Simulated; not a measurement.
# Charge state 0 of H_F in LiF (Fm-3m), part 2 of 2

How does the lattice of LiF (Fm-3m) respond to H_F at charge 0, and which states lie at the filling edge? The model is a cell of 64 host atoms with 1 F taken out and 1 H put in.

Plane-wave PAW DFT, PBE; relaxation and single points of a defect supercell.

So far: The structure; Relaxation, PBE.

## 3. Single point on the relaxed structure

Level of this step: plane-wave PAW DFT, PBE; single point of a neutral defect supercell on the structure relaxed with PBE.

This run also reports how far each state near the gap is spread.

q0.point/input.yaml reads:

```yaml
crystal:
  checkpoint: "../q0.relax_smeared.run"
  host: checkpoint
basis:
  ecutwfc: 420
  xc_grid: 2
hamiltonian:
  xc: pbe
kpoints:
  mp_grid: { grid: [1, 1, 1] }
scf:
  occupations: { method: fermi_dirac, width: 0.01 }
  max_iter: 60
output:
  forces: true
  eigenvalues: true
  charged_corrections:
    epsilon: 2.05
    static_epsilon: 11.08
    defect_position: [0.25, 0.5, 0.5]
  eigenstates: { localisation: true }
  populations: true
  band_densities: [{ bands: [v1, v1] }, { bands: [c1, c1] }]
  write_density: true
  write_potential: true
  volumetric_format: npy
  elf: true
checkpoint:
  read: "../q0.relax_smeared.run"
  write: "../q0.point.run"
  compress: false
  write_wavefunctions: false
  write_every: 100000
```

On the command line:

```
$ dft run input.yaml --threads 4 --pin off --max-ram 7536MiB --backend cpu --events-out ev --progress --plain --runs-dir out
```

Numbers of over 12 decimals in the logs are rounded to 6 here.

Output:

```text
[...]
Warning: at least one further symmetry operation maps every atom of the structure, as the run holds it, onto an atom to within 3.05e-5 (fractional), and is not used: no operation is sought that the atoms, as the run holds them, miss by more than 2.00e-5, [...]
crystal.checkpoint: the structure is that of <dir>, a `relax` run, at its step 4: its result, under pbe at a charge of 0 e; 64 atoms read, 0 with a starting moment; crystal.structure_sha256 for this input is
[...]
Crystal: 64 atoms, lattice volume = 538.353 Å³
Basis set: ecut = 420 eV, 10443 PW (Γ), exchange–correlation on 120×120×120 points (8 copies of the dense FFT grid, shifted against one another)
Bands: 221, of which v1, the nominal top of the filled ones, is band 157 counted from 1 (156 counted from 0)
Symmetry: 1 space group operations
[...]
k-points: 1
[...]
Stability of the state it starts from, as read at its close in the unpolarized treatment: not read negative (Ritz values of 1 − χ₀K, real part plus size of imaginary part, from 1.0 to 1.1, by its mixing steps under no symmetry)
[...]
SCF iter   1: F=—  HF=-31722.390907 eV  |F-HF|=—  |Δ(HF+E_count)|=         —  Δρ=2.60e-6  dr2=2.07e-8  ethr=2.09e-11  ⟨swp⟩=4.0  Hψ=528  notcnv=0
[...]
SCF iter   2: F=-31722.390907 eV  HF=-31722.390907 eV  |F-HF|=9.71e-9  |Δ(HF+E_count)|=   1.75e-8  Δρ=1.36e-6  dr2=4.76e-9  ethr=6.60e-12  ⟨swp⟩=6.0  Hψ=853  notcnv=0
SCF 1 converged in 2 iterations: F = -31722.390907 eV  dr2 = 4.76e-9
[...]
SCF converged after 2 iterations
Free energy (F): -31722.390907 eV
[...]
Internal energy: -31722.390907 eV  (E = F + TS)
E sigma→0 (E₀):  -31722.390907 eV
Fermi energy:    6.187893 eV
[...]
--- Forces (eV/Å), atoms counted from 1 ---
  atom   1  Li     0.00001089     0.00001184     0.00018152
  atom   2  Li    -0.00008717     0.00010639     0.00010223
  [... 9 atoms left out ...]
  atom  12  Li    -0.00007564     0.00031974     0.00010222
  [... 6 atoms left out ...]
  atom  19  Li    -0.00031069    -0.00002867     0.00026944
  [... 5 atoms left out ...]
  atom  25  Li     0.00006281     0.00017941    -0.00009552
  [... 1 atom left out ...]
  atom  27  Li    -0.00016327     0.00001539    -0.00024325
  atom  28  Li     0.00004558    -0.00027992    -0.00001489
  atom  29  F     -0.00004076     0.00003486    -0.00016355
  atom  30  F     -0.00004875    -0.00019415     0.00002909
  atom  31  H     -0.00006873    -0.00022840     0.00007694
  atom  32  F     -0.00007887    -0.00013777    -0.00014257
  [... 24 atoms left out ...]
  atom  57  Li    -0.00018543     0.00004240    -0.00006738
  [... 7 atoms left out ...]
  max |Σ_I F_I| component: 1.35e-3 eV/Å
--- Band table (eV) ---
[...]
--- Löwdin populations: 64 sites ---
  site symbol       q [e]
     0     Li      2.2181
     1     Li      2.2182
  [... 9 atoms left out ...]
    11     Li      2.2366
  [... 6 atoms left out ...]
    18     Li      2.2366
  [... 5 atoms left out ...]
    24     Li      2.2366
  [... 1 atom left out ...]
    26     Li      2.2366
    27     Li      2.2366
    28      F      7.7262
    29      F      7.7262
    30      H      1.5968
    31      F      7.7262
  [... 24 atoms left out ...]
    56     Li      2.2366
  [... 7 atoms left out ...]
  spilling = 0.005813 (of n_electrons = 314.000000)
--- Band densities, each state counted as filled ---
  window                                       electrons  max residual (eV)  cut levels
  bands: [v1, v1]                               2.000000            5.5e-10           0
  bands: [c1, c1]                               2.000000             3.2e-5           0
```

The job ended after 0.98 s (4 threads of AMD EPYC 9R45, shared host; peak memory 0.72 GiB).

From eigenstates.tsv, first k-point; energies on the run's zero. The participation number counts the atoms that a state is spread over, of 64; bands count from 0.

| spin | band | energy (eV) | occupation | participation | largest share on | share |
| --- | --- | --- | --- | --- | --- | --- |
| both | 151 | 0.435 | 2.00 | 17.7 | F6 | 0.07 |
| both | 152 | 0.435 | 2.00 | 17.6 | F40 | 0.07 |
| both | 153 | 0.628 | 2.00 | 31.9 | F15 | 0.05 |
| both | 154 | 0.628 | 2.00 | 31.8 | F63 | 0.05 |
| both | 155 | 0.628 | 2.00 | 31.9 | F23 | 0.05 |
| both | 156 | 2.741 | 2.00 | 2.3 | H31 | 0.66 |
| both | 157 | 9.635 | 0.00 | 62.4 | F39 | 0.02 |
| both | 158 | 10.970 | 0.00 | 18.2 | H31 | 0.15 |
| both | 159 | 10.970 | 0.00 | 18.2 | H31 | 0.15 |
| both | 160 | 10.970 | 0.00 | 18.0 | H31 | 0.15 |
| both | 161 | 11.304 | 0.00 | 54.4 | F40 | 0.02 |

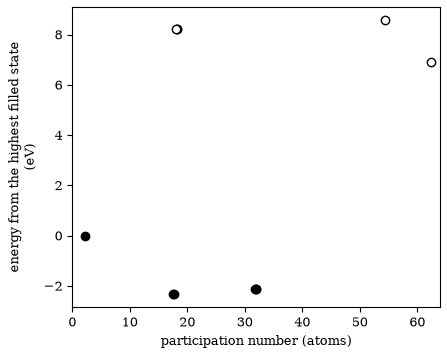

States next to the filling edge at the first k-point: energy against spread. Filled marks are occupied, open marks empty.

Under PBE at the zone centre alone, the highest filled state is spread over 2 of 64 atoms, and the lowest empty one, 6.89 eV above it, is spread over 62 of 64 atoms.

Löwdin populations of the atoms near the centre, and their excess over far atoms of the same element, which can also hold differences between inequivalent host sites (the log counts sites from 0):

| atom | distance from the centre (Å) | electrons | excess |
| --- | --- | --- | --- |
| H31 | 0.01 | 1.597 | - |
| Li28 | 2.03 | 2.237 | 0.019 |
| Li25 | 2.04 | 2.237 | 0.019 |
| Li27 | 2.04 | 2.237 | 0.019 |
| Li19 | 2.04 | 2.237 | 0.019 |
| Li57 | 2.04 | 2.237 | 0.019 |
| Li12 | 2.05 | 2.237 | 0.019 |
| F30 | 2.87 | 7.726 | 0.001 |

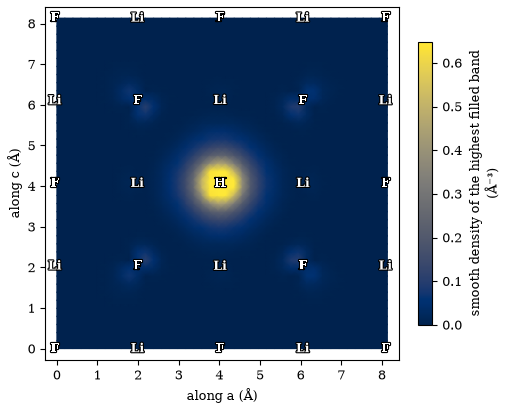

Smooth density of the highest filled band in the ac plane at fractional y = 0.500, through the centre, with atoms of Li and F and H within 0.45 Å of it.

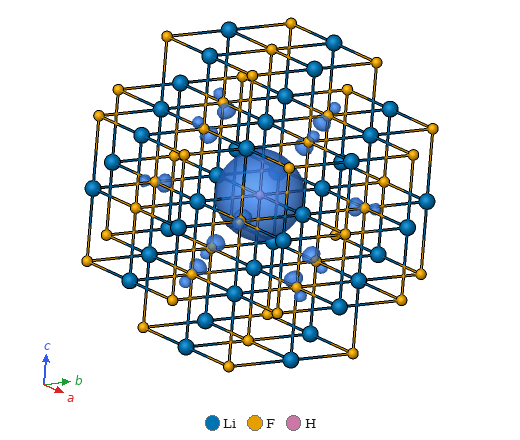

Surface of smooth density of the highest filled band = 0.05 Å⁻³, which holds about 70 % of the integral of its size. Atoms within 5.5 Å of the centre are drawn.

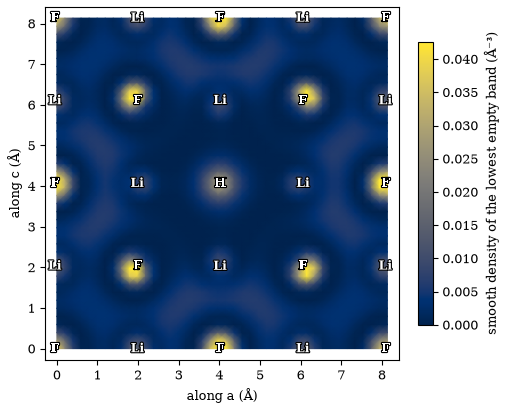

Smooth density of the lowest empty band in the ac plane at fractional y = 0.500, through the centre, with atoms of Li and F and H within 0.45 Å of it.

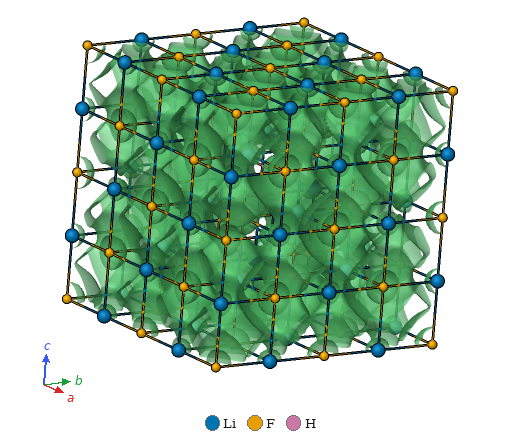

Surface of smooth density of the lowest empty band = 0.0039 Å⁻³, which holds about 70 % of the integral of its size.

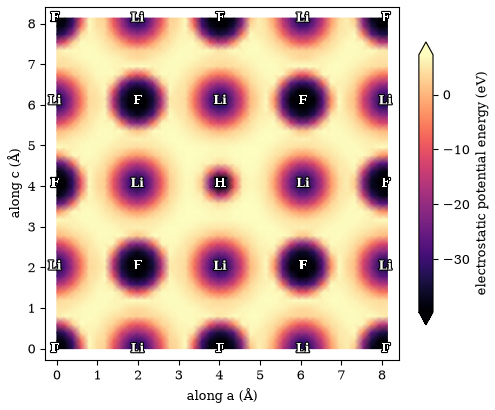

Electrostatic potential energy in the ac plane at fractional y = 0.500, through the centre, with atoms of Li and F and H within 0.45 Å of it. With pseudopotentials it is smooth inside the atoms' cores, unlike the true potential.

From the caveats of place-levels on the PBE run of this state at the zone centre alone, each cut to its opening words:

- charge 0: its only k-point is the zone centre, where a defect's energies can be off by tenths of an eV or more

## 4. Summary of results

```
charge                                                                 : 0
total moment                                                           : none, the run has no spin polarisation
energy gained in the first finished relaxation of this state as set up : 0.33 eV, from the randomly displaced start
largest displacement from the ideal sites                              : 0.01 Å
neighbours of H31                                                      : Li 2.04, Li 2.04, Li 2.04, Li 2.04, Li 2.04, Li 2.04 Å
move of H31 off its site                                               : 0.00 Å
highest filled state at the first k-point                              : spread over 2 of 64 atoms
lowest empty state at the first k-point                                : 6.89 eV above it, spread over 62 of 64 atoms
```

**Reading.** At charge 0 the cell relaxes by 0.33 eV from its start (a figure that depends in part on that start) in its first finished relaxation; after the last one (PBE) atoms stand up to 0.01 Å from the ideal sites; at the first k-point the highest filled state is spread over 2 of 64 atoms and the lowest empty one lies 6.89 eV above it. place-levels (PBE) holds charge 0 at 0 μB. The energy fell by 0.335 eV from the randomly displaced start; against the sites as typed, Li28 ends farthest off, by 0.01 Å, once the mean shift is taken out. What this leaves open: sampling at the zone centre alone can move energies of charged and open-shell states by tenths of an eV or more in cells of this size; the images are only 8.1 Å apart; PBE makes the gap too small and tends to spread out bound carriers.

[Logs are printed without paths, hosts, clocks, repeated set-up lines and the standing remarks that a program may print on its own settings, such as how far it seeks lower states.]

[Hosts, paths, dates, database ids (printed as entryN), source tags and the programs' standing remarks are cut or masked in the printed files.]

[A defect's name tells the site on which it was built; relaxed atoms can leave that site.]

[For some hosts the program warned that the k-mesh of the response run may be too coarse for force constants and the static dielectric constant; such warnings are not shown here.]
